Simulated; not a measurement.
# TiH+ (triplet): one geometry, many settings at distance Ti1–H2 = 1.899 Å

What do other methods and options give for TiH+ (triplet) at this geometry, and how long do they take?

Program: an electronic-structure code, Gaussian basis. Level of theory: the settings change from run to run. These are calculated values, not measurements.

48 further runs of the same task are left out: 30 for a known fault of the program, 18 that didn't finish. Runs told in other sessions of the task aren't counted.

### Step 1. What is computed

The geometry derives from a PBE0/def2-TZVP stationary point (not a proven minimum). One bond is set to the value named and the two fragments are kept rigid.

2 atoms, charge 1, spin multiplicity 3.

Atoms are counted from 1 here; the program's logs count them from 0.

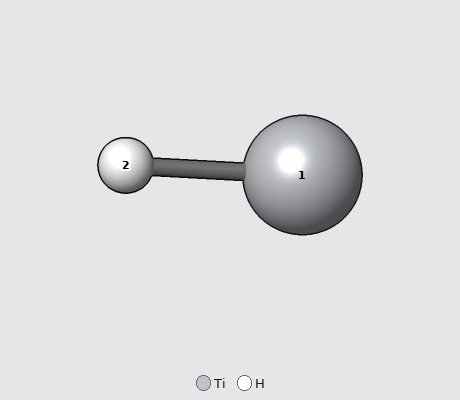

The structure; titanium light grey, hydrogen white; atoms are numbered from 1 in the order of the file.

### Step 2. MP2 on UHF/6-31G

in.yaml

```yaml
crystal:
  periodic: [false, false, false]
  atoms:
    - {symbol: Ti, position_ang: [0.000000, 0.000000, 0.000000]}
    - {symbol: H, position_ang: [0.000000, 0.000000, 1.899000]}
basis:
  gaussian: {orbitals: 6-31G}
total_charge: 1
magnetization: {spin_polarized: true, initial_magnetization: 2}
correlation: {method: mp2, electrons: outside_noble_gas}
```

Command:

```
dft run in.yaml --threads 1 --pin off --events-out ev --progress --plain --max-ram 2393MiB
```

What it wrote:

```text
Functional definition: HF
  name "HF"
  cite "Fock, Z. Phys. 61, 126 (1930) doi:10.1007/BF01340294"
  parent pbe
  exchange = exact_x
  correlation = 0
436 factors; integrals over basis functions are off by at most 6.0e-4 eV
mean field evaluation 1: about -23090.0293 eV, gradient 1.1e1 eV
mean field evaluation 2: about -23090.0317 eV, gradient 1.1e1 eV
mean field evaluation 4: about -23091.6257 eV, gradient 2.8e0 eV
mean field evaluation 8: about -23092.6745 eV, gradient 1.4e0 eV
mean field evaluation 16: about -23093.2509 eV, gradient 3.0e-6 eV
mean field evaluation 32: about -23093.2932 eV, gradient 2.4e-6 eV
mean field evaluation 64: about -23093.0497 eV, gradient 2.7e0 eV
mean field evaluation 96: about -23093.1137 eV, gradient 4.8e-1 eV
mean field evaluation 128: about -23093.2929 eV, gradient 6.0e-2 eV
mean field evaluation 160: about -23093.2487 eV, gradient 4.2e-1 eV
mean field evaluation 192: about -23093.0498 eV, gradient 5.5e-1 eV
mean field evaluation 224: about -23093.0813 eV, gradient 2.5e0 eV
mean field evaluation 256: about -23093.2479 eV, gradient 5.6e-1 eV
mean field -23093.29323101 eV, -848.6628730433 hartree, gradient 2.4e-6 eV, S^2 2.019337; 20 other end points of the search recorded, 0 dependent functions left out
9 core orbitals not correlated: weight in the atoms' cores, before any rotation towards them, 1.000 or more for the frozen orbitals, at most 0.000 for the correlated occupied ones
reference -23093.29323101 eV, -848.6628730433 hartree; 3, 1 occupied and 19, 21 virtual orbitals, 436 factors
second order -0.56063796 eV of doubles, -0.00000000 eV of singles
Total energy: -23093.85386897 eV, -848.6834761082 hartree
```

Wall time 1.9 s (1 thread of Arm Neoverse V1, shared host).

From the report: ⟨S²⟩ of the determinant 2.019 (pure triplet: 2.00).

### Step 3. HF (UHF)/6-31G*

in.yaml

```yaml
crystal:
  periodic: [false, false, false]
  atoms:
    - {symbol: Ti, position_ang: [0.000000, 0.000000, 0.000000]}
    - {symbol: H, position_ang: [0.000000, 0.000000, 1.899000]}
basis:
  gaussian: {orbitals: "6-31G*"}
total_charge: 1
magnetization: {spin_polarized: true, initial_magnetization: 2}
hamiltonian: {xc: hf}
accuracy: high
output: {orbitals: {seedname: orbitals}}
```

Launched as before.

What it wrote (excerpt; [...] marks lines left out):

```text
Functional definition: HF
  name "HF"
  cite "Fock, Z. Phys. 61, 126 (1930) doi:10.1007/BF01340294"
  parent pbe
[...]
681 factors; integrals over basis functions are off by at most 3.9e-9 eV
[...]
mean field -23093.45068093 eV, -848.6686592210 hartree, gradient 3.7e-8 eV, S^2 2.019492; 7 other end points of the search recorded, 0 dependent functions left out
reference -23093.45068093 eV, -848.6686592210 hartree; 12, 10 occupied and 26, 28 virtual orbitals, 681 factors
Total energy: -23093.45068093 eV, -848.6686592210 hartree
```

Wall time 2.2 s (1 thread of Arm Neoverse V1, shared host).

From the report: ⟨S²⟩ of the determinant 2.019 (pure triplet: 2.00).

### Step 4. CCSD on ROHF/def2-TZVP

in.yaml

```yaml
crystal:
  periodic: [false, false, false]
  atoms:
    - {symbol: Ti, position_ang: [0.000000, 0.000000, 0.000000]}
    - {symbol: H, position_ang: [0.000000, 0.000000, 1.899000]}
basis:
  gaussian: {orbitals: def2-TZVP}
total_charge: 1
magnetization: {spin_polarized: false, initial_magnetization: 2}
correlation: {method: ccsd, electrons: outside_noble_gas}
accuracy: high
output: {forces: true}
```

The command is unchanged.

What it wrote (excerpt; [...] marks lines left out):

```text
Functional definition: HF
  name "HF"
  cite "Fock, Z. Phys. 61, 126 (1930) doi:10.1007/BF01340294"
  parent pbe
[...]
836 factors; integrals over basis functions are off by at most 4.2e-9 eV
[...]
mean field -23095.14127387 eV, -848.7307873658 hartree, gradient 2.4e-8 eV, S^2 2.000000; 25 other end points of the search recorded, 0 dependent functions left out
[...]
determinant -23095.14127387 eV, -848.7307873658 hartree, with singles and doubles -23096.44700268 eV, -848.7787720143 hartree
determinant -23095.08597939 eV, -848.7287553311 hartree, with singles and doubles -23096.39575751 eV, -848.7768887893 hartree
determinant -23094.89668062 eV, -848.7217987295 hartree, with singles and doubles -23096.34390212 eV, -848.7749831389 hartree
determinant -23094.84872620 eV, -848.7200364372 hartree, with singles and doubles -23096.20109099 eV, -848.7697349265 hartree
[...]
determinant -23094.25292174 eV, -848.6981410270 hartree, with singles and doubles -23095.80386780 eV, -848.7551372435 hartree
determinant -23093.58948489 eV, -848.6737601725 hartree, with singles and doubles -23095.24727744 eV, -848.7346829252 hartree
9 core orbitals not correlated: weight in the atoms' cores, before any rotation towards them, 0.999 or more for the frozen orbitals, at most 0.000 for the correlated occupied ones
reference -23095.14127387 eV, -848.7307873658 hartree; 3, 1 occupied and 39, 41 virtual orbitals, 836 factors
second order -0.95896514 eV of doubles, -0.00446624 eV of singles
cycle   1  -1.32169475 eV  change    1.1e-6 eV  update   7.8e-6
[...]
cycle  71  -1.32166655 eV  change  -2.1e-10 eV  update  2.9e-10
[...]
Total energy: -23096.46294042 eV, -848.7793577155 hartree
Atom 0 at     0.000000     0.000000     0.000000 Å, force    -0.000000    -0.000000     1.335747 eV/Å
Atom 1 at     0.000000     0.000000     1.899000 Å, force     0.000000     0.000000    -1.335747 eV/Å
Dipole moment:    -0.000000     0.000000    -0.913004 e Å
```

It took 25 s on 1 thread of Arm Neoverse V1, shared host.

From the report: correlation -1.3217 eV; T1 0.038; largest double amplitude 0.08.

### Step 5. MRCISD+Q(relaxed)(2,7)/def2-SVPD

in.yaml

```yaml
crystal:
  periodic: [false, false, false]
  atoms:
    - {symbol: Ti, position_ang: [0.000000, 0.000000, 0.000000]}
    - {symbol: H, position_ang: [0.000000, 0.000000, 1.899000]}
basis:
  gaussian: {orbitals: def2-SVPD}
total_charge: 1
magnetization: {spin_polarized: false, initial_magnetization: 2}
correlation: {method: fic_mrcisd_q_relaxed, electrons: outside_noble_gas, active_space: {window: {electrons: 2, orbitals: 7}}}
```

The command is unchanged.

What it wrote (excerpt; [...] marks lines left out):

```text
Functional definition: HF
  name "HF"
  cite "Fock, Z. Phys. 61, 126 (1930) doi:10.1007/BF01340294"
  parent pbe
[...]
437 factors; integrals over basis functions are off by at most 1.7e-3 eV
[...]
mean field -23092.20572422 eV, -848.6229079058 hartree, gradient 7.6e-6 eV, S^2 2.000000; 20 other end points of the search recorded, 0 dependent functions left out
reference -23092.14934906 eV, -848.6208361568 hartree; 12, 10 occupied and 30, 32 virtual orbitals, 437 factors
state -23092.30179832 eV, -848.6264385641 hartree
contracted CI cycle   1: correlation 0.00000000 eV, 0.0000000000 hartree, residual 7.34e0 eV
contracted CI cycle   2: correlation -1.07984410 eV, -0.0396835389 hartree, residual 1.57e0 eV
contracted CI cycle   3: correlation -1.15013134 eV, -0.0422665470 hartree, residual 6.52e-1 eV
contracted CI cycle   4: correlation -1.16464180 eV, -0.0427997967 hartree, residual 3.35e-1 eV
[...]
contracted CI cycle  12: correlation -1.15398292 eV, -0.0424080901 hartree, residual 1.84e-2 eV
contracted CI cycle  13: correlation -1.15399488 eV, -0.0424085297 hartree, residual 9.07e-3 eV
contracted CI cycle  14: correlation -1.15399844 eV, -0.0424086606 hartree, residual 5.43e-3 eV
contracted CI cycle  15: correlation -1.15399962 eV, -0.0424087036 hartree, residual 2.73e-3 eV
contracted CI cycle  16: correlation -1.15399997 eV, -0.0424087168 hartree, residual 1.81e-3 eV
contracted CI cycle  17: correlation -1.15400013 eV, -0.0424087225 hartree, residual 1.15e-3 eV
contracted CI cycle  18: correlation -1.15400018 eV, -0.0424087244 hartree, residual 7.22e-4 eV
state -23092.29697374 eV, -848.6262612637 hartree; corrected -23093.50765521 eV, -848.6707529873 hartree
state -23092.30179832 eV, -848.6264385641 hartree; corrected -23093.52600194 eV, -848.6714272170 hartree
WARN: 1 active orbitals are nearly empty or full. The corrections depend on them more than the energy does, and are more stable in an active space without them
Total energy: -23093.52600194 eV, -848.6714272170 hartree
```

Wall time 16 s (1 thread of Arm Neoverse V1, shared host).

From the report: 49 determinants; active occupations 0.89, 0.89, 0.10, 0.10, 0.00, 0.00, 0.00. The report marks this result as in doubt.

### Step 6. BCCD on UHF/def2-TZVP

in.yaml

```yaml
crystal:
  periodic: [false, false, false]
  atoms:
    - {symbol: Ti, position_ang: [0.000000, 0.000000, 0.000000]}
    - {symbol: H, position_ang: [0.000000, 0.000000, 1.899000]}
basis:
  gaussian: {orbitals: def2-TZVP}
total_charge: 1
magnetization: {spin_polarized: true, initial_magnetization: 2}
correlation: {method: bccd, electrons: valence, diis_vectors: 2}
output: {forces: true}
```

Same command.

What it wrote (excerpt; [...] marks lines left out):

```text
Functional definition: HF
  name "HF"
  cite "Fock, Z. Phys. 61, 126 (1930) doi:10.1007/BF01340294"
  parent pbe
[...]
450 factors; integrals over basis functions are off by at most 1.5e-3 eV
[...]
mean field -23095.23572033 eV, -848.7342582092 hartree, gradient 2.6e-6 eV, S^2 2.017879; 29 other end points of the search recorded, 0 dependent functions left out
determinant -23095.23572033 eV, -848.7342582092 hartree, with singles and doubles -23102.37073724 eV, -848.9964652442 hartree
determinant -23095.18492252 eV, -848.7323914240 hartree, with singles and doubles -23102.32554732 eV, -848.9948045452 hartree
determinant -23095.02973841 eV, -848.7266885130 hartree, with singles and doubles -23102.15847087 eV, -848.9886645990 hartree
determinant -23094.99048933 eV, -848.7252461362 hartree, with singles and doubles -23102.22792684 eV, -848.9912170588 hartree
[...]
determinant -23094.73270176 eV, -848.7157726174 hartree, with singles and doubles -23102.01623213 eV, -848.9834374218 hartree
determinant -23094.72124996 eV, -848.7153517716 hartree, with singles and doubles -23102.00537812 eV, -848.9830385442 hartree
5 core orbitals not correlated: weight in the atoms' cores, before any rotation towards them, 1.000 or more for the frozen orbitals, at most 0.000 for the correlated occupied ones
reference -23095.23572033 eV, -848.7342582092 hartree; 7, 5 occupied and 39, 41 virtual orbitals, 450 factors
second order -6.33337064 eV of doubles, -0.00000000 eV of singles
cycle   1  -7.12751891 eV  change    1.4e-2 eV  update   9.2e-3
[...]
cycle  42  -7.12695253 eV  change    1.4e-8 eV  update   5.1e-8
[...]
Total energy: -23102.36267286 eV, -848.9961688839 hartree
Atom 0 at     0.000000     0.000000     0.000000 Å, force     0.000000     0.000000     1.495790 eV/Å
Atom 1 at     0.000000     0.000000     1.899000 Å, force     0.000000    -0.000000    -1.495790 eV/Å
Dipole moment:     0.000000     0.000000    -0.857359 e Å
```

Wall time 38 s (1 thread of Arm Neoverse V1, shared host).

From the report: ⟨S²⟩ of the determinant 2.018 (pure triplet: 2.00); correlation -7.1270 eV; largest double amplitude 0.06.

### Step 7. CASSCF(4,5)/def2-mTZVP

in.yaml

```yaml
crystal:
  periodic: [false, false, false]
  atoms:
    - {symbol: Ti, position_ang: [0.000000, 0.000000, 0.000000]}
    - {symbol: H, position_ang: [0.000000, 0.000000, 1.899000]}
basis:
  gaussian: {orbitals: def2-mTZVP}
total_charge: 1
magnetization: {spin_polarized: false, initial_magnetization: 2}
correlation: {active_space: {window: {electrons: 4, orbitals: 5}}}
```

The command is unchanged.

What it wrote (excerpt; [...] marks lines left out):

```text
Functional definition: HF
  name "HF"
  cite "Fock, Z. Phys. 61, 126 (1930) doi:10.1007/BF01340294"
  parent pbe
[...]
376 factors; integrals over basis functions are off by at most 2.3e-4 eV
[...]
mean field -23095.03258711 eV, -848.7267932010 hartree, gradient 2.8e-6 eV, S^2 2.000000; 20 other end points of the search recorded, 0 dependent functions left out
reference -23095.03258711 eV, -848.7267932010 hartree; 12, 10 occupied and 24, 26 virtual orbitals, 376 factors
state -23095.64031217 eV, -848.7491266851 hartree
Total energy: -23095.64031217 eV, -848.7491266851 hartree
```

Run time: 5.5 s. Hardware: 1 thread of Arm Neoverse V1, shared host.

From the report: 100 determinants; active occupations 1.94, 1.00, 1.00, 0.05, 0.00.

### Step 8. The runs in one table

 † marks a result that the program doubts.

| level | correlated | functions | energy (eV) | time |
| --- | --- | --- | --- | --- |
| MP2 on UHF/6-31G | outside noble gas | 31 | -23093.8539 | 1.9 s |
| HF (UHF)/6-31G* |  | 38 | -23093.4507 | 2.2 s |
| CCSD on ROHF/def2-TZVP | outside noble gas | 51 | -23096.4629 | 25 s |
| MRCISD+Q(relaxed)(2,7)/def2-SVPD † | outside noble gas | 42 | -23093.5260 | 16 s |
| BCCD on UHF/def2-TZVP | valence | 51 | -23102.3627 | 38 s |
| CASSCF(4,5)/def2-mTZVP |  | 36 | -23095.6403 | 5.5 s |

### Step 9. Summary of results

```
quantity                        value
    runs                            6
quickest      MP2 on UHF/6-31G, 1.9 s
 slowest  BCCD on UHF/def2-TZVP, 38 s
```

In words: Total energies in different bases, with other cores or another treatment of relativity can't be set against each other. BCCD on UHF/def2-TZVP took 19 times as long as MP2 on UHF/6-31G; the jobs differ in more than the method.
